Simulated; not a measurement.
# Ta2O5 (Pmmm): the dielectric response by several routes

How strongly does Ta2O5 (Pmmm) screen? Routes: perturbation theory, a sum over states and the RPA step of G0W0.

Calculated with an electronic-structure code; linear response on LDA, plane waves, PAW.

## 1. Set-up

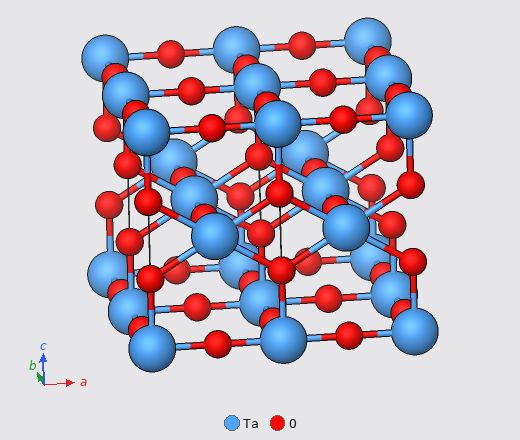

Start, viewed slightly off an axis; tantalum blue, oxygen red. 2×2×1 cells are drawn. Some periodic images of atoms are drawn too.

Geometry: measured cell, ions relaxed with LDA. The runs that relaxed it are not among those shown. Spin-orbit coupling is left out unless a step names it. The default PAW set here is soft_2. Its files were made with PBE.

## 2. Response to a homogeneous field

The response to a uniform field gives ε∞, a yardstick for the screening that GW builds on its mesh.

This step: dielectric response by perturbation theory, LDA, plane waves, PAW.

Contents of input.yaml:

```yaml
crystal:
  lattice:
    - [3.677, 0.0, 0.0]
    - [0.0, 3.897, 0.0]
    - [0.0, 0.0, 6.217]
  atoms:
    - { symbol: Ta, position: [0.5, 0.0, 0.5] }
    - { symbol: Ta, position: [0.0, 0.0, 0.0] }
    - { symbol: O, position: [0.0, 0.0, 0.3219194705] }
    - { symbol: O, position: [0.0, 0.0, 0.6780805295] }
    - { symbol: O, position: [0.5, 0.5, 0.5] }
    - { symbol: O, position: [0.5, 0.0, 0.0] }
    - { symbol: O, position: [0.0, 0.5, 0.0] }
kpoints:
  mp_grid: { grid: [6, 6, 4] }
hamiltonian:
  xc: lda
scf:
  occupations: { method: fixed }
dielectric: {}
```

Run with:

```
> dft run input.yaml --threads 3 --pin off --max-ram 92160MiB --backend cuda --events-out ev --progress --plain --runs-dir out --devices 1 --max-vram 13GiB  # rebuilt from the run's record
```

Numbers of over 12 decimals in the logs are rounded to 6 here.

The program printed:

```text
GPUs: using 1 of 1 available (devices: 1).
Engine: dft, x86_64-unknown-linux-gnu
Pseudopotentials: kind: paw
Pseudopotential: Ta, paw, valence charge 13, recommended cutoff 420 eV (normal), Ta.paw
Pseudopotential: O, paw, valence charge 6, recommended cutoff 420 eV (normal), O.paw
Functional definition: SPW92
  exchange = slater_x
  correlation = pw_c
device memory: the entry about to start is reckoned to put 3.1 GiB on a device that reports 37.7 GiB free (of which the cap on the GPU budget leaves the run 13.0 GiB)
GPU FFT provider: cuFFT
GPU libraries: cuBLAS 13.8.2, cuFFT 12.4.0, cuSOLVER 12.3.4
Crystal: 7 atoms, lattice volume = 89.085 Å³
Basis set: ecut = 420 eV, 1749 PW (Γ), exchange–correlation on 50×54×90 points (8 copies of the dense FFT grid, shifted against one another)
Bands: 35, of which v1, the nominal top of the filled ones, is band 28 counted from 1 (27 counted from 0)
Symmetry: 8 space group operations
k-points: 76 of 144 (irreducible under 1 space group operation, time reversal used)
Non-local potential: Ta, projectors of the file, l = 0: 3, l = 1: 2, l = 2: 2, l = 3: 1
Non-local potential: O, projectors of the file, l = 0: 2, l = 1: 2, l = 2: 1
PAW form: soft (Blöchl's): semilocal exchange-correlation on the pseudo side does not see the compensation charge
PAW frozen core: Ta, regenerated for the run's functional, and the local potential with it (the file was generated under x = pbe(κ = 0.804, μ = 0.219515), c = pbe(β = 0.066725))
PAW frozen core: O, regenerated for the run's functional, and the local potential with it (the file was generated under x = pbe(κ = 0.804, μ = 0.219515), c = pbe(β = 0.066725))
PAW one-centre angular grid: Ta, 590 points (default); XC on 64 Gauss nodes
PAW one-centre angular grid: O, 110 points (default); XC on 64 Gauss nodes
Initial density: superposition of atomic densities (neutral atoms: chi_scale 0, normalization atom), corrected by the library's trained network
Initial wavefunctions: pseudopotential atomic-orbital guess
GPU buffer pool allocated for 30375 grid points (all kernels)
GPU transforms: local potential and band sums: pruned to the plane-wave sphere, on 25×27×45
Functional: x = slater, c = lda
SCF iter   1: F=—  HF=-22146.648155 eV  |F-HF|=—  |Δ(HF+E_count)|=         —  Δρ=1.80e-2  dr2=2.49e-1  ethr=1.77e-3  ⟨swp⟩=4.8  Hψ=10141  notcnv=0  defer=344
preconditioner: auto → Resta (q_TF=auto, 2.525 Å⁻¹)  ε∞=6.5  [insulator: Δε(μ)=0.160 eV  Ē_g=10.567 eV  n_scr=20 (ndim 8)  ℏωp=24.9 eV  f_vac=0.093  ε∞_Penn≈6.5]
SCF iter   2: F=—  HF=-22146.596007 eV  |F-HF|=—  |Δ(HF+E_count)|=   5.21e-2  Δρ=6.35e-3  dr2=2.88e-2  ethr=4.44e-4  ⟨swp⟩=2.0  Hψ=4702  notcnv=0  defer=319
SCF iter   3: F=—  HF=-22146.590523 eV  |F-HF|=—  |Δ(HF+E_count)|=   5.48e-3  Δρ=2.96e-3  dr2=6.92e-3  ethr=5.14e-5  ⟨swp⟩=2.0  Hψ=3948  notcnv=0  defer=378
SCF iter   4: F=—  HF=-22146.588935 eV  |F-HF|=—  |Δ(HF+E_count)|=   1.59e-3  Δρ=1.36e-3  dr2=1.47e-3  ethr=1.24e-5  ⟨swp⟩=2.5  Hψ=3931  notcnv=0  defer=378
SCF iter   5: F=—  HF=-22146.588562 eV  |F-HF|=—  |Δ(HF+E_count)|=   3.74e-4  Δρ=3.09e-4  dr2=1.19e-4  ethr=2.62e-6  ⟨swp⟩=2.0  Hψ=4086  notcnv=0  defer=367
SCF iter   6: F=—  HF=-22146.588492 eV  |F-HF|=—  |Δ(HF+E_count)|=   7.00e-5  Δρ=1.44e-4  dr2=2.13e-5  ethr=2.13e-7  ⟨swp⟩=2.2  Hψ=3932  notcnv=0  defer=142
SCF iter   7: F=—  HF=-22146.588495 eV  |F-HF|=—  |Δ(HF+E_count)|=   3.73e-6  Δρ=8.68e-5  dr2=6.42e-6  ethr=3.81e-8  ⟨swp⟩=2.0  Hψ=3913  notcnv=0  defer=132
SCF iter   8: F=—  HF=-22146.588647 eV  |F-HF|=—  |Δ(HF+E_count)|=   1.51e-4  Δρ=1.55e-5  dr2=1.74e-7  ethr=1.15e-8  ⟨swp⟩=2.0  Hψ=3972  notcnv=0  defer=134
SCF iter   9: F=—  HF=-22146.588647 eV  |F-HF|=—  |Δ(HF+E_count)|=   4.86e-8  Δρ=6.13e-6  dr2=2.97e-8  ethr=3.10e-10  ⟨swp⟩=2.0  Hψ=3757  notcnv=0  defer=134
SCF iter  10: F=—  HF=-22146.588647 eV  |F-HF|=—  |Δ(HF+E_count)|=   2.16e-9  Δρ=4.67e-6  dr2=1.65e-8  ethr=5.31e-11  ⟨swp⟩=2.0  Hψ=4032  notcnv=0  defer=134
SCF iter  11: F=—  HF=-22146.588647 eV  |F-HF|=—  |Δ(HF+E_count)|=   2.85e-9  Δρ=1.07e-6  dr2=9.35e-10  ethr=2.94e-11  ⟨swp⟩=2.0  Hψ=3757  notcnv=0  defer=134
SCF iter  12: F=-22146.588647 eV  HF=-22146.588647 eV  |F-HF|=2.91e-11  |Δ(HF+E_count)|=  8.37e-11  Δρ=2.51e-7  dr2=5.09e-11  ethr=1.00e-12  ⟨swp⟩=8.2  Hψ=8989  notcnv=0
SCF 1 converged in 12 iterations: F = -22146.588647 eV  dr2 = 5.09e-11
  greatest PAW one-centre occupation: 1.000 electrons in one spin orbital (limit 2), on the Ta atom at site 1 (counted from 0), in its partial waves of l = 0
the response reads at least the filled bands of the reference SCF and the lowest empty band at each k-point, and that SCF's band table does not vouch for those bands. The notice of the band table in this run's record says why
device memory: the entry about to start is reckoned to put 0.4 GiB on a device that reports 37.6 GiB free (of which the cap on the GPU budget leaves the run 12.9 GiB)
NSCF: frozen V_eff on 1 k-points
device memory: the entry about to start is reckoned to put 0.4 GiB on a device that reports 37.6 GiB free (of which the cap on the GPU budget leaves the run 12.9 GiB)
NSCF: frozen V_eff on 1 k-points
device memory: the entry about to start is reckoned to put 0.4 GiB on a device that reports 37.6 GiB free (of which the cap on the GPU budget leaves the run 12.9 GiB)
NSCF: frozen V_eff on 1 k-points
device memory: the entry about to start is reckoned to put 0.4 GiB on a device that reports 37.6 GiB free (of which the cap on the GPU budget leaves the run 12.9 GiB)
NSCF: frozen V_eff on 1 k-points
device memory: the entry about to start is reckoned to put 0.4 GiB on a device that reports 37.6 GiB free (of which the cap on the GPU budget leaves the run 12.9 GiB)
NSCF: frozen V_eff on 1 k-points
device memory: the entry about to start is reckoned to put 0.4 GiB on a device that reports 37.6 GiB free (of which the cap on the GPU budget leaves the run 12.9 GiB)
NSCF: frozen V_eff on 1 k-points
device memory: the entry about to start is reckoned to put 0.4 GiB on a device that reports 37.6 GiB free (of which the cap on the GPU budget leaves the run 12.9 GiB)
NSCF: frozen V_eff on 1 k-points
device memory: the entry about to start is reckoned to put 0.4 GiB on a device that reports 37.6 GiB free (of which the cap on the GPU budget leaves the run 12.9 GiB)
NSCF: frozen V_eff on 1 k-points
device memory: the entry about to start is reckoned to put 0.4 GiB on a device that reports 37.6 GiB free (of which the cap on the GPU budget leaves the run 12.9 GiB)
NSCF: frozen V_eff on 1 k-points
[...]
NSCF: frozen V_eff on 1 k-points
device memory: the entry about to start is reckoned to put 0.4 GiB on a device that reports 37.6 GiB free (of which the cap on the GPU budget leaves the run 12.9 GiB)
NSCF: frozen V_eff on 1 k-points
device memory: the entry about to start is reckoned to put 0.4 GiB on a device that reports 37.6 GiB free (of which the cap on the GPU budget leaves the run 12.9 GiB)
NSCF: frozen V_eff on 1 k-points
device memory: the entry about to start is reckoned to put 0.4 GiB on a device that reports 37.6 GiB free (of which the cap on the GPU budget leaves the run 12.9 GiB)
NSCF: frozen V_eff on 1 k-points
device memory: the entry about to start is reckoned to put 0.4 GiB on a device that reports 37.6 GiB free (of which the cap on the GPU budget leaves the run 12.9 GiB)
NSCF: frozen V_eff on 1 k-points
device memory: the entry about to start is reckoned to put 0.4 GiB on a device that reports 37.6 GiB free (of which the cap on the GPU budget leaves the run 12.9 GiB)
NSCF: frozen V_eff on 1 k-points
device memory: the entry about to start is reckoned to put 0.4 GiB on a device that reports 37.6 GiB free (of which the cap on the GPU budget leaves the run 12.9 GiB)
NSCF: frozen V_eff on 1 k-points
device memory: the entry about to start is reckoned to put 0.4 GiB on a device that reports 37.6 GiB free (of which the cap on the GPU budget leaves the run 12.9 GiB)
NSCF: frozen V_eff on 1 k-points
device memory: the entry about to start is reckoned to put 0.4 GiB on a device that reports 37.6 GiB free (of which the cap on the GPU budget leaves the run 12.9 GiB)
NSCF: frozen V_eff on 1 k-points
device memory: the entry about to start is reckoned to put 0.4 GiB on a device that reports 37.6 GiB free (of which the cap on the GPU budget leaves the run 12.9 GiB)
NSCF: frozen V_eff on 1 k-points
device memory: the entry about to start is reckoned to put 0.1 GiB (of the 0.1 GiB reckoned in all, the device holds 0.1 GiB already) on a device that reports 37.6 GiB free (of which the cap on the GPU budget leaves the run 12.9 GiB)
device memory: the entry about to start is reckoned to put 1.6 GiB (of the 1.6 GiB reckoned in all, the device holds 0.1 GiB already) on a device that reports 37.6 GiB free (of which the cap on the GPU budget leaves the run 12.9 GiB)
DFPT response loops at Γ: preconditioner auto → Resta (q_TF=auto, 2.525 Å⁻¹)  ε∞=16.4 (no band partly filled); β = 1.00, the filter's whole step (`scf.mixing.beta` (0.50) is not read by the response loops at its default; to damp them type it under 1.00, their step now; it binds the ground state too); Broyden in place of MSR1
── the response to a field inside a basis, on 10×10×6 k-points: an SCF that follows is theirs, and a resumed run solves both again ──
device memory: the entry about to start is reckoned to put 0.4 GiB on a device that reports 34.5 GiB free (of which the cap on the GPU budget leaves the run 12.9 GiB)
GPU FFT provider: cuFFT
GPU libraries: cuBLAS 13.8.2, cuFFT 12.4.0, cuSOLVER 12.3.4
Bands: 29, of which v1, the nominal top of the filled ones, is band 28 counted from 1 (27 counted from 0)
k-points: 75 of 600
Initial density: handed on by an earlier stage of this run
Initial wavefunctions: pseudopotential atomic-orbital guess (no wavefunctions were taken with the density)
GPU buffer pool allocated for 30375 grid points (all kernels)
GPU transforms: band sums: pruned to the plane-wave sphere, on 25×27×45
Eigensolver: Dense (75 Hₖ)
SCF iter   1: F=—  HF=-22146.579913 eV  |F-HF|=—  |Δ(HF+E_count)|=         —  Δρ=5.90e-4  dr2=6.40e-5  ethr=1.00e-1
preconditioner: auto → Resta (q_TF=auto, 2.525 Å⁻¹)  ε∞=10.6  [insulator: Δε(μ)=0.367 eV  Ē_g=8.028 eV  n_scr=20 (ndim 8)  ℏωp=24.9 eV  f_vac=0.085  ε∞_Penn≈10.6]
SCF iter   2: F=—  HF=-22146.579889 eV  |F-HF|=—  |Δ(HF+E_count)|=   2.40e-5  Δρ=2.71e-4  dr2=2.31e-5  ethr=1.14e-7
SCF iter   3: F=—  HF=-22146.579883 eV  |F-HF|=—  |Δ(HF+E_count)|=   5.79e-6  Δρ=1.05e-4  dr2=3.74e-6  ethr=4.12e-8
SCF iter   4: F=—  HF=-22146.579882 eV  |F-HF|=—  |Δ(HF+E_count)|=   1.04e-6  Δρ=1.27e-5  dr2=1.26e-7  ethr=6.68e-9
SCF iter   5: F=-22146.579882 eV  HF=-22146.579882 eV  |F-HF|=3.61e-8  |Δ(HF+E_count)|=   1.63e-8  Δρ=8.03e-6  dr2=4.89e-8  ethr=2.26e-10
SCF 1 converged in 5 iterations: F = -22146.579882 eV  dr2 = 4.89e-8
device memory: the entry about to start is reckoned to put 0.1 GiB (of the 0.2 GiB reckoned in all, the device holds 0.1 GiB already) on a device that reports 30.1 GiB free (of which the cap on the GPU budget leaves the run 12.8 GiB)
device memory: the entry about to start is reckoned to put 2.0 GiB on a device that reports 30.2 GiB free (of which the cap on the GPU budget leaves the run 12.8 GiB)
DFPT response loops at Γ: preconditioner auto → Resta (q_TF=auto, 2.525 Å⁻¹)  ε∞=12.8 (no band partly filled); β = 1.00, the filter's whole step (`scf.mixing.beta` (0.50) is not read by the response loops at its default; to damp them type it under 1.00, their step now; it binds the ground state too); Broyden in place of MSR1
SCF converged after 12 iterations
Free energy (F): -22146.588647 eV
Harris-Foulkes:  -22146.588647 eV  (|F-HF|=2.91e-11)
Internal energy: -22146.588647 eV  (E = F + TS)
E sigma→0 (E₀):  -22146.588647 eV
Fermi energy:    8.804504 eV
--- Per-component energies (eV) ---
  E_band       = -493.105402
  E_kinetic    = 1595.193962
  E_local      = -3745.574280  (includes V_loc(G=0)·N_el)
  E_nonlocal   = 289.377640
  E_hartree    = 1328.291917
  E_xc         = -791.373093
  E_vxc        = -868.018662  (∫ρ·V_xc dr)
  E_paw        = -17034.072322  (= ΣΔE_a)
  E_vpaw       = -420.680716  (= ΣTr[D̂ρ^β])
  E_aug_tail   = 0.012844  (compensation charges beyond the density's cutoff)
  E_ewald      = -3789.447729
  E_core_change = 1.002413  (= ΣΔE_core)
  E_smearing   = -0.000000  (= −TS)
  E_closure    = 0.000000  (closes the sum)
  Σ components = -22146.588647   (vs F -22146.588647, Δ=0.00e0)
--- Band table (eV; the first three rows and the last of 76) ---
  k-point 0: bands = [... 24 lower, 7.2795, 7.9548, 7.9568, 8.1488, 9.1256, 9.5724, 9.9891, 10.8943, ... 3 higher]
  k-point 1: bands = [... 24 lower, 6.8011, 7.6138, 7.9433, 8.1467, 9.5818, 9.5827, 10.1337, 11.0459, ... 3 higher]
  k-point 2: bands = [... 24 lower, 6.7491, 7.5011, 7.9310, 8.1442, 9.5913, 10.0402, 10.3040, 11.0305, ... 3 higher]
  k-point 75: bands = [... 24 lower, 5.6129, 6.3315, 7.9131, 8.8045, 9.6734, 12.0940, 12.1993, 13.0242, ... 3 higher]
--- Dielectric response (ions clamped): 3 representative field directions + reference, inside a basis on a mesh of 600 k-points (Σ response iterations 15) ---
  ε∞ (high-frequency dielectric tensor):
        7.087559     0.000000     0.000000
        0.000000     8.408430    -0.000000
        0.000000    -0.000000     5.824496
  Born effective charges Z* (e; rows j = field, columns β = displacement):
    site 0:
         9.39346    0.00000    0.00000
         0.00000   10.76731    0.00000
        -0.00000   -0.00000    6.32896
    site 1:
         9.06554    0.00000    0.00000
         0.00000    9.84183   -0.00000
         0.00000   -0.00000    6.80341
    site 2:
        -4.27183    0.00000   -0.00000
         0.00000   -1.45040    0.00000
        -0.00000   -0.00000   -4.35358
    site 3:
        -4.27183    0.00000   -0.00000
         0.00000   -1.45040    0.00000
        -0.00000   -0.00000   -4.35358
    site 4:
        -1.35651    0.00000    0.00000
        -0.00000   -8.75202   -0.00000
         0.00000   -0.00000   -1.07157
    site 5:
        -7.12898   -0.00000   -0.00000
        -0.00000   -1.43655   -0.00000
        -0.00000    0.00000   -1.92436
    site 6:
        -1.42986    0.00000    0.00000
        -0.00000   -7.51977    0.00000
         0.00000   -0.00000   -1.42929
  Z* charge neutrality: 6.924e-3 e pre-enforcement
  solved inside a basis spanned on kpoints, on 10×10×6 k-points, its susceptibility summed on 12×10×6: ε∞ is read to err by 3.1e-2, Z* by 4.3e-2 e (field_mesh: kpoints solves on kpoints); Z* is corrected for what the basis lacks
```

It took 74 s on 1 × NVIDIA H100 80GB HBM3 (shared by 6 runs) with 3 threads of AMD EPYC 7R13 (Zen 3), shared host; peak memory 2.1 GiB.

In the SCF lines HF is the Harris–Foulkes energy and dr2 the Hartree energy of the density residual, in eV; the loop may stop once dr2 is under the threshold and the program's other checks hold. Hψ counts applications of the Hamiltonian.

Numbers from this step:

| Quantity | Value |
| --- | --- |
| stated error of ε∞ | 0.031 |

One over ε∞ averages 0.14, under the quarter of exact exchange in PBE0, which by this rule of thumb may open the gap too far.

High-frequency dielectric tensor:

```
7.09 0.00 0.00
0.00 8.41 0.00
0.00 0.00 5.82
```

Born effective charge (e), principal values of the symmetric part by kind of site:

```csv
atom,atoms with these values,low,middle,high,mean
Ta1,1,6.33,9.39,10.77,8.83
Ta2,1,6.80,9.07,9.84,8.57
O3,2,-4.35,-4.27,-1.45,-3.36
O5,1,-8.75,-1.36,-1.07,-3.73
O6,1,-7.13,-1.92,-1.44,-3.50
O7,1,-7.52,-1.43,-1.43,-3.46
```

In full for O3:

```
-4.27  0.00  0.00
 0.00 -1.45  0.00
 0.00  0.00 -4.35
```

(Part 1 of 2 ends here.)

[Paths, hosts, dates, memory and timing lines, banners, echoed tables and standing remarks are left out of the program output.]

[Logs are printed without paths, hosts, clocks, repeated set-up lines and the standing remarks that a program may print on its own settings, such as how far it seeks lower states.]

[Runs of the session that timed out or met a known fault of the program may be left out.]

[Cells called generated may have been cut or substituted from an entry of the Crystallography Open Database or the Materials Project.]

[Hosts, paths, dates, database ids (printed as entryN), source tags and the programs' standing remarks are cut or masked in the printed files.]
